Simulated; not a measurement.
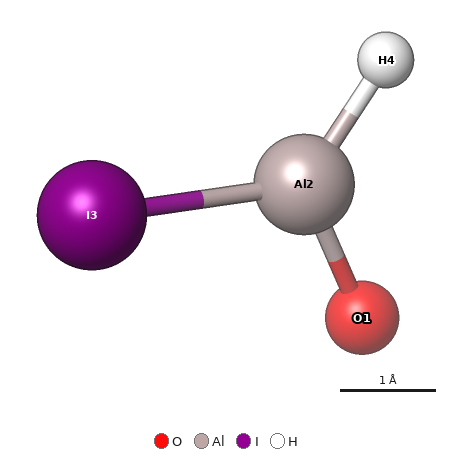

**Figure 1.** The structure as given in the input (ball-and-stick view, seen at a tilt; atoms are numbered from 1 in the order of the input). Sticks mark near contacts. Bond lengths as drawn: Al–H 1.57 Å, Al–I 2.45 Å and Al–O 1.72 Å.

# Run report: AlHIO, single-point calculation

System: AlHIO, multiplicity 2.
Method: UKS r2SCAN-D4/def2-TZVPP.

The geometry comes from this level: PBE0-D4/def2-TZVP.

**Input**
```yaml
crystal:
  periodic: [false, false, false]
  atoms:
    - {symbol: O, position_ang: [1.644091, -0.371272, 0.462752]}
    - {symbol: Al, position_ang: [0.103774, 0.180284, -0.082497]}
    - {symbol: I, position_ang: [-1.732201, -1.352724, 0.468714]}
    - {symbol: H, position_ang: [-0.015674, 1.543712, -0.848959]}
basis:
  gaussian: {orbitals: def2-TZVPP}
magnetization: {spin_polarized: true, initial_magnetization: 1}
hamiltonian: {xc: r2scan, dispersion: d4}
```

Machine: 2 threads of Arm Neoverse V2, 23 GiB of memory available, shared host.

Command:
```bash
dft run in.yaml --threads 2 --pin off --events-out ev --progress --plain --max-ram 4352MiB
```

**Log**
```
Functional definition: r2SCAN
  name "r2SCAN"
  cite "Furness, Kaplan, Ning, Perdew & Sun, J. Phys. Chem. Lett. 11, 8208 (2020) doi:10.1021/acs.jpclett.0c02405"
  cite "Furness, Kaplan, Ning, Perdew & Sun, J. Phys. Chem. Lett. 11, 9248 (2020) doi:10.1021/acs.jpclett.0c03077"
  parent r2scan
  parameter k0 = 0.174
  parameter k1 = 0.065
  parameter a1 = 4.9479
  exchange = r2scan_x(k0 = k0, k1 = k1, a1 = a1)
  correlation = r2scan_c
846 factors; their error is unknown
mean field evaluation 1: about -16747.4829 eV, gradient 5.7e1 eV
mean field evaluation 2: about -16500.6368 eV, gradient 1.4e2 eV
mean field evaluation 4: about -16760.4512 eV, gradient 2.7e1 eV
mean field evaluation 8: about -16764.3436 eV, gradient 3.9e-1 eV
mean field evaluation 16: about -16764.3363 eV, gradient 2.3e-3 eV
mean field evaluation 32: about -16762.5804 eV, gradient 5.3e0 eV
mean field evaluation 64: about -16764.0738 eV, gradient 1.5e0 eV
mean field -16764.33633697 eV, -616.0779971084 hartree, gradient 9.9e-6 eV, S^2 0.755823; 7 other end points of the search recorded, 0 dependent functions left out
reference -16764.33635063 eV, -616.0779976105 hartree; 24, 23 occupied and 113, 114 virtual orbitals, 846 factors
Total energy: -16764.35386936 eV, -616.0786414117 hartree
```

**Results in brief**

| quantity | value |
| --- | --- |
| outcome | converged |
| total energy | −16764.3539 eV |
| mean-field energy | −16764.3364 eV |
| dispersion energy | −0.0175 eV |
| ⟨S²⟩ | 0.756 |
| SCF solution under orbital rotations | stable |
| wall time | 23 s (CPU time 45 s) |
| peak memory | 0.31 GiB |
